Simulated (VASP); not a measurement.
# The band structure of H₂

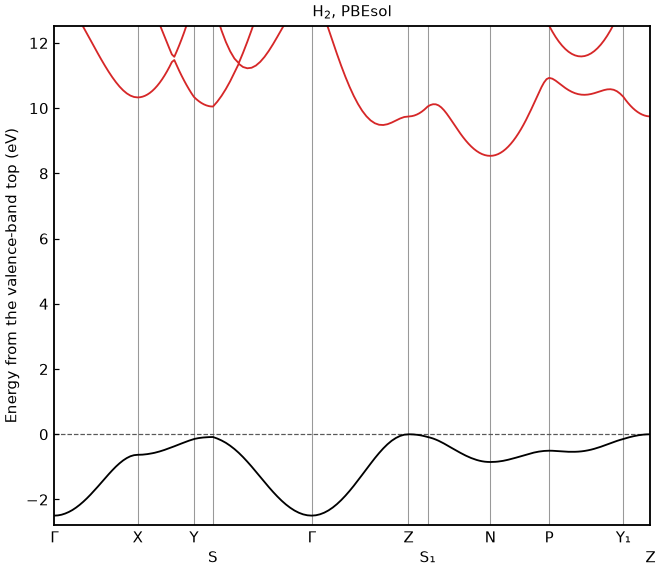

H₂ in the tetragonal space group I4/mmm; a = 3.383 Å and c = 4.117 Å. The plot shows bands computed with PBEsol in VASP (16 × 16 × 16 k-points). Zero is the top of the valence band.

On the lines shown, the highest filled state is at Z, the lowest empty one at N. The gap between them is 8.54 eV and indirect; the smallest vertical gap is 9.39 eV, at N. The uppermost valence band stands alone and spans 2.5 eV. PBEsol as a rule gives too small a gap, so the measured one is probably larger. The run says nothing on whether this crystal structure is the stable one.

```
point  highest filled (eV)  lowest empty (eV)  difference (eV)
    Γ                −2.49              13.45            15.94
    X                −0.63              10.33            10.96
    Y                −0.15              10.35            10.49
    S                −0.08              10.05            10.13
    Z                 0.00               9.75             9.75
   S₁                −0.08              10.05            10.13
    N                −0.85               8.54             9.39
    P                −0.50              10.93            11.43
   Y₁                −0.15              10.35            10.49
```

Some of these levels lie outside the frame of the plot.

Measured cost: 7.6 s on 4 MPI ranks of Intel Xeon 6975P-C (Granite Rapids), shared host (VASP, SCF and bands, PBEsol, H, 2 atoms, k-mesh 16×16×16, cutoff 400 eV).
